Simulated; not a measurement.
# NaNO₃: density of states by element and shell

NaNO₃ (space group R32, No. 155), with a = 5.007 Å and c = 8.581 Å. An r²SCAN calculation by the program (a plane-wave cutoff of 500 eV and 6 × 6 × 6 k-points); the density of states was taken on 12 × 12 × 12 k-points. Zero is the top of the valence band. Bands go on below the plot.

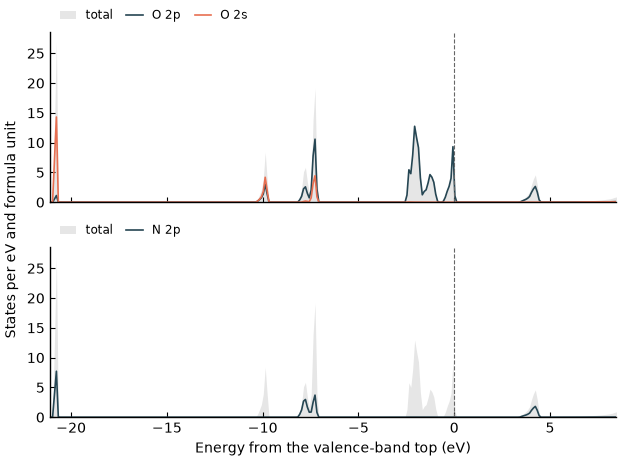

The uppermost 1 eV of the filled states is O 2p alone. Above the gap of 3.4 eV, the first 1.5 eV of empty states are a mix of O 2p (56 %) and N 2p (39 %). The filled states in the plot form four groups, at least 1.7 eV from each other: 10 electrons per formula unit between −2.5 and 0.0 eV (O 2p leads), 6 electrons per formula unit between −8.1 and −7.2 eV (O 2p leads), 2 electrons per formula unit between −10.3 and −9.8 eV (O 2s leads) and 4 electrons per formula unit between −20.9 and −20.7 eV (O 2s leads). The tallest filled peak in the plot stands near −20.8 eV and is a mix of O 2s (54 %), N 2p (29 %) and Na 2p (12 %).

r²SCAN as a rule gives too small a gap. The run says nothing on whether this crystal structure is the stable one.

Measured cost: 32 s on 2 threads of Arm Neoverse V2, shared host (SCF, bands and DOS, r2SCAN, NaNO3, 5 atoms, k-mesh 6×6×6, cutoff 500 eV, dense mesh 12×12×12).
